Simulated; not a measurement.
Geometry relaxation of TaO$_{3}$

- system: TaO$_{3}$ (16 atoms in the cell)
- method: DFT PBE, scalar-relativistic, plane waves, PAW, no spin polarisation

The structure derives from a Materials Project entry. It belongs to a series of runs on one base structure; here: 4 of 4 W sites taken by Ta, cell and atoms relaxed. Figures and captions count atoms from 1; the log counts them from 0 in places.

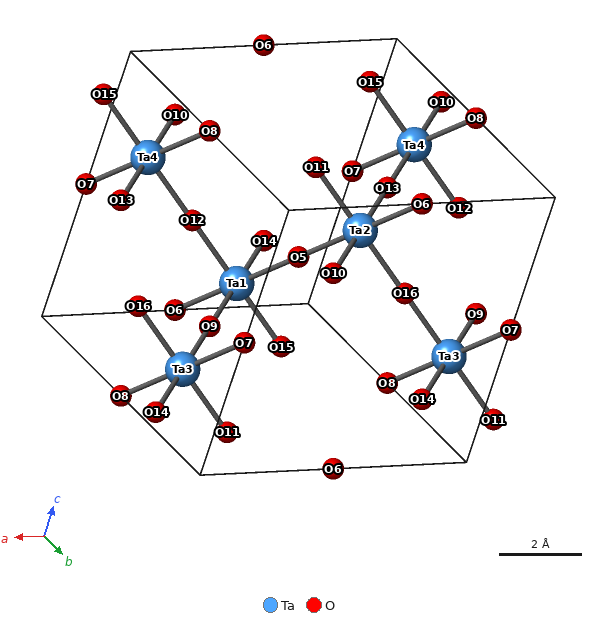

**Figure 1.** The starting structure (ball-and-stick view of the cell of the calculation, seen at an oblique angle; bonded neighbours outside the cell are drawn too; atoms are numbered from 1 in the order of the input).

### The input
```yaml
crystal:
  lattice:
    - [-5.5887138064, 0.0, 3.9508183074]
    - [0.0, 5.5887138064, -3.9508183074]
    - [0.0, -5.5887138064, -3.9508183074]
  atoms:
    - { symbol: Ta, position: [0.5, 0.2500673004, 0.2500673004] }
    - { symbol: Ta, position: [0.5, 0.7500673004, 0.7500673004] }
    - { symbol: Ta, position: [1.0, 0.7499326997, 0.2499326997] }
    - { symbol: Ta, position: [1.0, 0.2499326996, 0.7499326997] }
    - { symbol: O, position: [0.5, 0.5000358596, 0.5000358596] }
    - { symbol: O, position: [0.5, 3.58596e-05, 3.58596e-05] }
    - { symbol: O, position: [0.0, 0.9999641405, 0.4999641405] }
    - { symbol: O, position: [0.0, 0.4999641405, 0.9999641405] }
    - { symbol: O, position: [0.75, 0.5, 0.25] }
    - { symbol: O, position: [0.75, 1.0, 0.75] }
    - { symbol: O, position: [0.75, 0.75, 0.0] }
    - { symbol: O, position: [0.75, 0.25, 0.5] }
    - { symbol: O, position: [0.25, 0.5, 0.75] }
    - { symbol: O, position: [0.25, 1.0, 0.25] }
    - { symbol: O, position: [0.25, 0.25, 0.0] }
    - { symbol: O, position: [0.25, 0.75, 0.5] }
basis:
  ecutwfc: 420
kpoints:
  mp_grid: { grid: [8, 8, 8] }
hamiltonian:
  xc: pbe
scf:
  occupations: { method: gaussian, width: 0.1 }
output:
  forces: true
  stress: true
  eigenvalues: true
relax:
  adjacent_minimum: "off"
  f_tol: 0.015
  max_steps: 60
  cell: { stress_tol: 0.15 }
```

Launch command:
```bash
dft run input.yaml --threads 2 --pin off --max-ram 5120MiB --backend cpu --events-out ev --progress --plain --runs-dir out
```

### What the program printed
```
Engine: dft, x86_64-unknown-linux-gnu
Pseudopotentials: kind: paw
Pseudopotential: Ta, paw, valence charge 13, recommended cutoff 420 eV (normal), Ta.paw
Pseudopotential: O, paw, valence charge 6, recommended cutoff 420 eV (normal), O.paw
Functional definition: PBE
  parameter kappa = 0.804
  parameter beta = 0.06672455060314922
  exchange = pbe_x(kappa = kappa, mu = beta*pi^2/3)
  correlation = pbe_c(beta = beta)
Crystal: 16 atoms, lattice volume = 246.798 Å³
Basis set: ecut = 420 eV, 4897 PW (Γ), exchange–correlation on 96×96×96 points (8 copies of the dense FFT grid, shifted against one another)
Bands: 78, of which v1, the nominal top of the filled ones, is band 62 counted from 1 (61 counted from 0)
Symmetry: 32 space group operations
Space group: P4/nmm (ITA 129), of the structure as read, at distance tolerance 6.3e-5 Å
k-points: 59 of 512
Non-local potential: Ta, projectors of the file, l = 0: 3, l = 1: 2, l = 2: 2, l = 3: 1
Non-local potential: O, projectors of the file, l = 0: 2, l = 1: 2, l = 2: 1
PAW form: soft (Blöchl's): semilocal exchange-correlation on the pseudo side does not see the compensation charge
PAW one-centre angular grid: Ta, 590 points (default); XC on 64 Gauss nodes
PAW one-centre angular grid: O, 110 points (default); XC on 64 Gauss nodes
Initial density: superposition of atomic densities (neutral atoms: chi_scale 0, normalization atom), corrected by the library's trained network
Initial wavefunctions: pseudopotential atomic-orbital guess
Functional: x = pbe(κ = 0.804, μ = 0.2195149727645171), c = pbe(β = 0.06672455060314922)
SCF iter   1: F=—  HF=-46544.548582 eV  |F-HF|=—  |Δ(HF+E_count)|=         —  Δρ=4.29e-3  dr2=3.34e-2  ethr=1.77e-3  ⟨swp⟩=4.5  Hψ=17115  notcnv=0  defer=395
preconditioner: auto → LDOS  [metal: Δε(μ)=0.022 eV  Ē_g=10.943 eV  σ=0.100 eV  W_gap=0.12  n_scr=54 (ndim 8)  ℏωp=22.7 eV  f_vac=0.208  D(μ)=11.45/eV (n_scr^D=86)  β→1.0]
SCF iter   2: F=—  HF=-46544.552944 eV  |F-HF|=—  |Δ(HF+E_count)|=   4.36e-3  Δρ=3.81e-3  dr2=4.23e-2  ethr=2.70e-5  ⟨swp⟩=2.0  Hψ=8045  notcnv=0  defer=398
SCF iter   3: F=—  HF=-46544.542558 eV  |F-HF|=—  |Δ(HF+E_count)|=   1.04e-2  Δρ=7.64e-4  dr2=1.54e-3  ethr=2.70e-5  ⟨swp⟩=2.1  Hψ=7004  notcnv=0  defer=398
SCF iter   4: F=—  HF=-46544.542186 eV  |F-HF|=—  |Δ(HF+E_count)|=   3.72e-4  Δρ=9.69e-5  dr2=2.17e-5  ethr=1.24e-6  ⟨swp⟩=2.9  Hψ=8807  notcnv=0  defer=398
SCF iter   5: F=—  HF=-46544.541940 eV  |F-HF|=—  |Δ(HF+E_count)|=   2.46e-4  Δρ=8.97e-6  dr2=1.43e-7  ethr=1.75e-8  ⟨swp⟩=3.0  Hψ=9402  notcnv=0  defer=398
SCF iter   6: F=-46544.541940 eV  HF=-46544.541940 eV  |F-HF|=1.92e-9  |Δ(HF+E_count)|=   1.73e-8  Δρ=2.09e-6  dr2=7.39e-9  ethr=8.06e-11  ⟨swp⟩=10.9  Hψ=19222  notcnv=0
SCF 1 converged in 6 iterations: F = -46544.541940 eV  dr2 = 7.39e-9
  greatest PAW one-centre occupation: 0.999 electrons in one spin orbital (limit 2), on the Ta atom at site 3 (counted from 0), in its partial waves of l = 0
relax step   1: F+E_penalty+E_count = -46544.54193996 eV  Δ(F+E_penalty+E_count) = +0.000e0 eV  max|allowed force component| = 5.007e-4 eV/Å  Δτ_max = 0.0000 Å  P = +0.015 GPa  Ω = 246.798 Å³  (6 SCF iters, dr2 threshold 1.00e-7 eV, accepted)
Initial density: handed on by an earlier stage of this run
Initial wavefunctions: pseudopotential atomic-orbital guess (no wavefunctions were taken with the density)
iter 1 solved again at ethr=9.87e-9 eV; its pass at ethr=3.10e-3 eV (dr2=1.22e-5 eV) is discarded
SCF iter   1: F=—  HF=-46544.542163 eV  |F-HF|=—  |Δ(HF+E_count)|=         —  Δρ=2.08e-6  dr2=7.86e-9  ethr=9.87e-9  ⟨swp⟩=4.0  Hψ=32427  notcnv=0
preconditioner: auto → LDOS  [metal: Δε(μ)=0.022 eV  Ē_g=10.980 eV  σ=0.100 eV  W_gap=0.13  n_scr=54 (ndim 8)  ℏωp=22.7 eV  f_vac=0.208  D(μ)=11.52/eV (n_scr^D=86)  β→1.0]
SCF iter   2: F=—  HF=-46544.541940 eV  |F-HF|=—  |Δ(HF+E_count)|=   2.23e-4  Δρ=1.67e-6  dr2=9.80e-9  ethr=6.34e-12  ⟨swp⟩=3.2  Hψ=10054  notcnv=0
SCF iter   3: F=-46544.541940 eV  HF=-46544.541940 eV  |F-HF|=8.66e-10  |Δ(HF+E_count)|=   2.56e-9  Δρ=6.54e-7  dr2=1.04e-9  ethr=1.16e-12  ⟨swp⟩=5.6  Hψ=20290  notcnv=0
SCF 2 converged in 3 iterations: F = -46544.541940 eV  dr2 = 1.04e-9
relax step   2: F+E_penalty+E_count = -46544.54193996 eV  Δ(F+E_penalty+E_count) = -3.194e-9 eV  max|allowed force component| = 5.004e-4 eV/Å  Δτ_max = 0.0000 Å  P = +0.015 GPa  Ω = 246.798 Å³  stress off target by 8.65e-2 GPa  SCF on the basis re-selected at this cell (its energy is not comparable with the rows above)  (3 SCF iters)
```

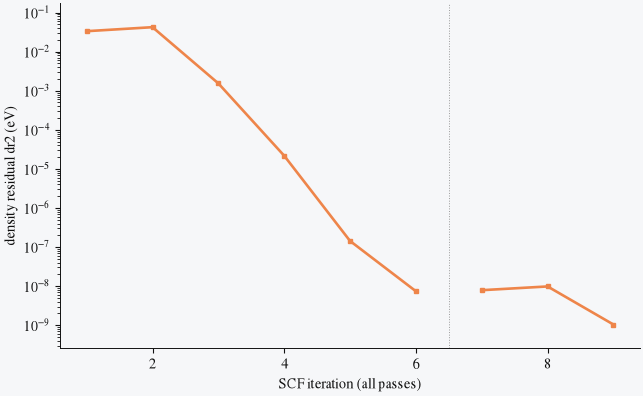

**Figure 2.** Convergence of the self-consistent field: density residual dr2 against the SCF iteration. The dotted lines part the SCF passes of the relaxation: geometry steps, rejected trials and re-solves on a re-selected basis. The passes take 6 and 3 iterations.

```
basis re-selected at this cell: Δ(F+E_penalty+E_count) = -3.194e-9 eV, ΔP = +0.000 GPa vs the last step (what re-selecting the basis moved, of the pressure what is left beyond the Pulay correction that the steps carried, after the strain that the cell walked since its last selection, with what the two solves' SCF thresholds leave and, on support functions, any second-order correction that the steps lacked; it is no measure of the basis error at this ecutwfc). This SCF's stress stands 8.65e-2 GPa from its target on what of the cell is left free (relax.cell.stress_tol is 1.50e-1 GPa) and its largest allowed force component is 5.00e-4 eV/Å (relax.f_tol is 1.50e-2 eV/Å): within both
SCF converged after 3 iterations
Free energy (F): -46544.541940 eV
Harris-Foulkes:  -46544.541940 eV  (|F-HF|=8.66e-10)
Internal energy: -46544.484336 eV  (E = F + TS)
E sigma→0 (E₀):  -46544.513138 eV
Entropy (-TS):   -0.057603 eV (-3.600 meV/atom)
Fermi energy:    4.022392 eV
--- Per-component energies (eV) ---
  E_band       = -1388.389324
  E_kinetic    = 3525.258678
  E_local      = -10268.522198  (includes V_loc(G=0)·N_el)
  E_nonlocal   = 634.305802
  E_hartree    = 3760.201243
  E_xc         = -1742.861816
  E_vxc        = -1923.155216  (∫ρ·V_xc dr)
  E_paw        = -35480.601193  (= ΣΔE_a)
  E_vpaw       = -876.708300  (= ΣTr[D̂ρ^β])
  E_aug_tail   = 0.028810  (compensation charges beyond the density's cutoff)
  E_ewald      = -6972.293663
  E_smearing   = -0.057603  (= −TS)
  E_closure    = -0.000000  (closes the sum)
  Σ components = -46544.541940   (vs F -46544.541940, Δ=0.00e0)
--- Forces (eV/Å), atoms counted from 1 ---
  atom   1  Ta    -0.00000000     0.00000000     0.00003881
  atom   2  Ta    -0.00000000     0.00000000     0.00003881
  atom   3  Ta     0.00000000     0.00000000    -0.00003881
  atom   4  Ta     0.00000000     0.00000000    -0.00003881
  atom   5  O      0.00000000     0.00000000     0.00050040
  atom   6  O      0.00000000    -0.00000000     0.00050040
  atom   7  O      0.00000000     0.00000000    -0.00050040
  atom   8  O     -0.00000000    -0.00000000    -0.00050040
  atom   9  O      0.00000000    -0.00000000    -0.00000000
  atom  10  O      0.00000000    -0.00000000    -0.00000000
  atom  11  O     -0.00000000    -0.00000000     0.00000000
  atom  12  O     -0.00000000    -0.00000000     0.00000000
  atom  13  O      0.00000000     0.00000000     0.00000000
  atom  14  O      0.00000000     0.00000000     0.00000000
  atom  15  O     -0.00000000    -0.00000000     0.00000000
  atom  16  O     -0.00000000    -0.00000000     0.00000000
  max |Σ_I F_I| component: 2.17e-19 eV/Å
--- Stress (GPa, compression-positive) ---
       -0.021084       0.000000      -0.000000
        0.000000      -0.021084       0.000000
        0.000000       0.000000       0.086474
  P = ⅓ Tr σ = 0.0148 GPa (0.148 kbar)
--- Band table (eV; the first three rows and the last of 59) ---
  k-point 0: bands = ["-62.9838", "-62.9830", "-62.9830", "-62.9830", "-29.6099", "-29.6099", "-29.6092", "-29.6092", "-29.6091", "-29.6091", "-29.5135", "-29.5131", "-29.5131", "-29.5058", "-29.5053", "-29.5053", "-13.2972", "-12.8207", "-12.8175", "-12.8175", "-12.6275", "-12.6254", "-11.5939", "-11.5939", "-11.5935", "-11.5935", "-11.5935", "-11.5935", "-1.1888", "-1.1888", "-1.1864", "-1.1343", "-1.1343", "-1.1328", "0.0620", "0.0620", "0.0642", "1.8636", "1.8636", "1.8671", "1.8671", "1.8673", "1.8673", "1.8999", "1.8999", "1.9015", "2.7096", "2.7096", "2.7102", "2.8068", "2.8068", "2.8083", "2.8083", "2.8086", "2.8086", "3.4131", "3.4131", "3.4142", "3.6110", "3.6110", "3.6115", "4.3619", "4.3619", "4.3620", "7.0993", "7.0994", "7.0994", "9.7407", "9.7407", "9.7409", "9.7409", "9.7442", "9.7442", "10.9813", "11.1676", "11.1702", "11.1702", "11.5484"]
  k-point 1: bands = ["-62.9838", "-62.9830", "-62.9830", "-62.9830", "-29.6091", "-29.6091", "-29.6063", "-29.6060", "-29.6055", "-29.6052", "-29.5173", "-29.5168", "-29.5128", "-29.5098", "-29.5093", "-29.5056", "-13.2606", "-12.8227", "-12.7824", "-12.7793", "-12.6132", "-12.5927", "-11.6571", "-11.6469", "-11.6463", "-11.6395", "-11.5936", "-11.5935", "-1.1665", "-1.1662", "-1.0687", "-1.0288", "-1.0255", "-1.0024", "0.1037", "0.1059", "0.1389", "1.6998", "1.7001", "1.7242", "1.7270", "1.8000", "1.8293", "1.8670", "1.8989", "1.9072", "2.5321", "2.5324", "2.7323", "2.8184", "2.8205", "2.9685", "2.9698", "2.9873", "2.9881", "3.2549", "3.3209", "3.4226", "3.4667", "3.4977", "3.5562", "4.3105", "4.3360", "4.3361", "7.2100", "7.2294", "7.3267", "9.6392", "9.6548", "9.6873", "9.6906", "9.7791", "9.7792", "11.0208", "11.0946", "11.0969", "11.1088", "11.6402"]
  k-point 2: bands = ["-62.9837", "-62.9831", "-62.9830", "-62.9829", "-29.6091", "-29.6091", "-29.5961", "-29.5953", "-29.5948", "-29.5941", "-29.5280", "-29.5274", "-29.5212", "-29.5207", "-29.5120", "-29.5064", "-13.1621", "-12.8397", "-12.6721", "-12.6693", "-12.5683", "-12.4934", "-11.8291", "-11.7918", "-11.7910", "-11.7665", "-11.5937", "-11.5937", "-1.1624", "-1.1624", "-0.7250", "-0.6682", "-0.6651", "-0.6328", "0.2262", "0.2283", "0.3695", "1.3700", "1.3709", "1.4798", "1.4815", "1.5061", "1.5662", "1.8716", "1.8956", "2.0301", "2.0608", "2.0609", "2.7066", "2.7998", "2.8463", "2.8563", "3.0855", "3.2436", "3.2780", "3.2787", "3.2870", "3.3269", "3.3269", "3.4155", "3.4895", "4.1689", "4.2564", "4.2564", "7.5131", "7.5737", "7.8796", "9.3507", "9.4018", "9.5520", "9.5545", "9.8936", "9.8937", "10.6056", "10.8965", "10.8985", "11.4334", "11.9065"]
  k-point 58: bands = ["-62.9834", "-62.9834", "-62.9834", "-62.9825", "-29.6142", "-29.6134", "-29.6134", "-29.6056", "-29.6049", "-29.6049", "-29.5097", "-29.5097", "-29.5092", "-29.5092", "-29.5092", "-29.5092", "-13.0577", "-13.0577", "-13.0560", "-12.6113", "-12.6113", "-12.6097", "-11.6179", "-11.6175", "-11.6175", "-11.5712", "-11.5708", "-11.5708", "-1.1831", "-1.1792", "-1.1792", "-1.1772", "-1.1740", "-1.0729", "0.1497", "0.1497", "0.1521", "1.8170", "1.8170", "1.8203", "1.8203", "1.8206", "1.8206", "2.2766", "2.2766", "2.2776", "2.2776", "2.2783", "2.2783", "2.3511", "2.3511", "2.3519", "3.1800", "3.1800", "3.1805", "3.5601", "3.5601", "3.5610", "3.5610", "3.5611", "3.5611", "4.3712", "4.3712", "4.3713", "7.1626", "7.1626", "7.1627", "9.7011", "9.7011", "9.7012", "9.7012", "9.7046", "9.7046", "11.1954", "11.1978", "11.1978", "11.5745", "11.5777"]
--- Relaxed structure (1 steps of the walk, 1 accepted, 1 SCFs on fresh bases) ---
  F+E_penalty+E_count = -46544.54193996 eV   max|allowed force component| = 5.004e-4 eV/Å   (the final SCF, on the basis selected at the relaxed cell)
  cell:  # Å, volume = 246.7975 Å³
    - [-5.5887138064, 0.0, 3.9508183074]
    - [0.0, 5.5887138064, -3.9508183074]
    - [0.0, -5.5887138064, -3.9508183074]
  atoms:
    - { symbol: Ta, position: [0.5, 0.2500673003625, 0.2500673003625] }
    - { symbol: Ta, position: [0.5, 0.7500673003625, 0.7500673003625] }
    - { symbol: Ta, position: [1.0, 0.7499326996375, 0.2499326996375] }
    - { symbol: Ta, position: [1.0, 0.24993269963750003, 0.7499326996375001] }
    - { symbol: O, position: [0.5, 0.5000358595499999, 0.5000358595499999] }
    - { symbol: O, position: [0.5, 3.5859550000044704e-5, 3.585955000001695e-5] }
    - { symbol: O, position: [0.0, 0.9999641404499999, 0.49996414044999987] }
    - { symbol: O, position: [0.0, 0.49996414045, 0.9999641404500001] }
    - { symbol: O, position: [0.7499999999999999, 0.49999999999999994, 0.24999999999999997] }
    - { symbol: O, position: [0.7499999999999999, 1.0, 0.75] }
    - { symbol: O, position: [0.7499999999999999, 0.7499999999999999, 5.454667187191079e-18] }
    - { symbol: O, position: [0.7499999999999999, 0.24999999999999997, 0.5] }
    - { symbol: O, position: [0.25, 0.5, 0.7499999999999999] }
    - { symbol: O, position: [0.25, 1.0, 0.25000000000000006] }
    - { symbol: O, position: [0.25, 0.25, -1.4842267167161484e-18] }
    - { symbol: O, position: [0.25, 0.7499999999999999, 0.4999999999999999] }
```

### Trajectory as extended XYZ (Å, eV, eV/Å), 2 frames, from step=1 to step=2
```
16
Lattice="-5.5887 0.0000 3.9508 0.0000 5.5887 -3.9508 0.0000 -5.5887 -3.9508" Properties=species:S:1:pos:R:3:forces:R:3 step=1 energy=-46544.54194 pressure_GPa=0.01
Ta   -2.7944    0.0000   -0.0005    0.0000   0.0000   0.0000
Ta   -2.7944    0.0000   -3.9514    0.0000   0.0000   0.0000
Ta   -5.5887    2.7944    0.0005    0.0000   0.0000   0.0000
Ta   -5.5887   -2.7944    0.0005    0.0000   0.0000   0.0000
O    -2.7944    0.0000   -1.9757    0.0000   0.0000   0.0005
O    -2.7944    0.0000    1.9751    0.0000   0.0000   0.0005
O     0.0000    2.7944   -5.9259    0.0000   0.0000  -0.0005
O     0.0000   -2.7944   -5.9259    0.0000   0.0000  -0.0005
O    -4.1915    1.3972    0.0000    0.0000   0.0000   0.0000
O    -4.1915    1.3972   -3.9508    0.0000   0.0000   0.0000
O    -4.1915    4.1915    0.0000    0.0000   0.0000   0.0000
O    -4.1915   -1.3972    0.0000    0.0000   0.0000   0.0000
O    -1.3972   -1.3972   -3.9508    0.0000   0.0000   0.0000
O    -1.3972    4.1915   -3.9508    0.0000   0.0000   0.0000
O    -1.3972    1.3972    0.0000    0.0000   0.0000   0.0000
O    -1.3972    1.3972   -3.9508    0.0000   0.0000   0.0000
16
Lattice="-5.5887 0.0000 3.9508 0.0000 5.5887 -3.9508 0.0000 -5.5887 -3.9508" Properties=species:S:1:pos:R:3:forces:R:3 step=2 energy=-46544.54194 pressure_GPa=0.01
Ta   -2.7944    0.0000   -0.0005    0.0000   0.0000   0.0000
Ta   -2.7944    0.0000   -3.9514    0.0000   0.0000   0.0000
Ta   -5.5887    2.7944    0.0005    0.0000   0.0000   0.0000
Ta   -5.5887   -2.7944    0.0005    0.0000   0.0000   0.0000
O    -2.7944    0.0000   -1.9757    0.0000   0.0000   0.0005
O    -2.7944    0.0000    1.9751    0.0000   0.0000   0.0005
O     0.0000    2.7944   -5.9259    0.0000   0.0000  -0.0005
O     0.0000   -2.7944   -5.9259    0.0000   0.0000  -0.0005
O    -4.1915    1.3972    0.0000    0.0000   0.0000   0.0000
O    -4.1915    1.3972   -3.9508    0.0000   0.0000   0.0000
O    -4.1915    4.1915    0.0000    0.0000   0.0000   0.0000
O    -4.1915   -1.3972    0.0000    0.0000   0.0000   0.0000
O    -1.3972   -1.3972   -3.9508    0.0000   0.0000   0.0000
O    -1.3972    4.1915   -3.9508    0.0000   0.0000   0.0000
O    -1.3972    1.3972    0.0000    0.0000   0.0000   0.0000
O    -1.3972    1.3972   -3.9508    0.0000   0.0000   0.0000
```

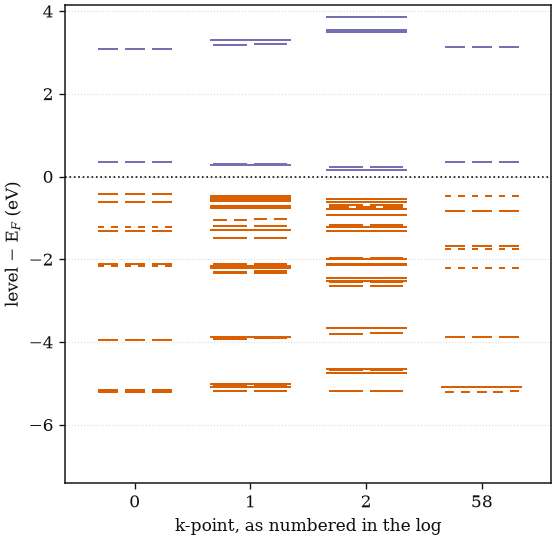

**Figure 3.** Kohn–Sham levels near the Fermi level (dotted) at the few k-points that the log prints; levels within 0.02 eV of each other stand side by side. The system is metallic on the full mesh.

### Results in brief

- outcome: converged
- space group (tolerance 0.01 Å): Pm-3m (221)
- electrons treated: 124
- free energy: −46544.5419 eV
- Fermi energy: 4.022 eV
- gap on the k-point mesh: none (metallic)
- pressure: 0.01 GPa
- final volume: 246.80 Å³
- largest force (length of the vector) at the end: 0.001 eV/Å
- final cell: a = 6.844 Å, b = 6.844 Å, c = 6.844 Å, α = 109.48°, β = 109.46°, γ = 109.46°
- hardware: 2 threads of AMD EPYC (Zen 3), 189 GiB of memory available, shared host
- wall time: 2.2 min (CPU time 4.4 min)
- peak memory: 1.1 GiB

Spin–orbit coupling is left out, which matters for Ta.
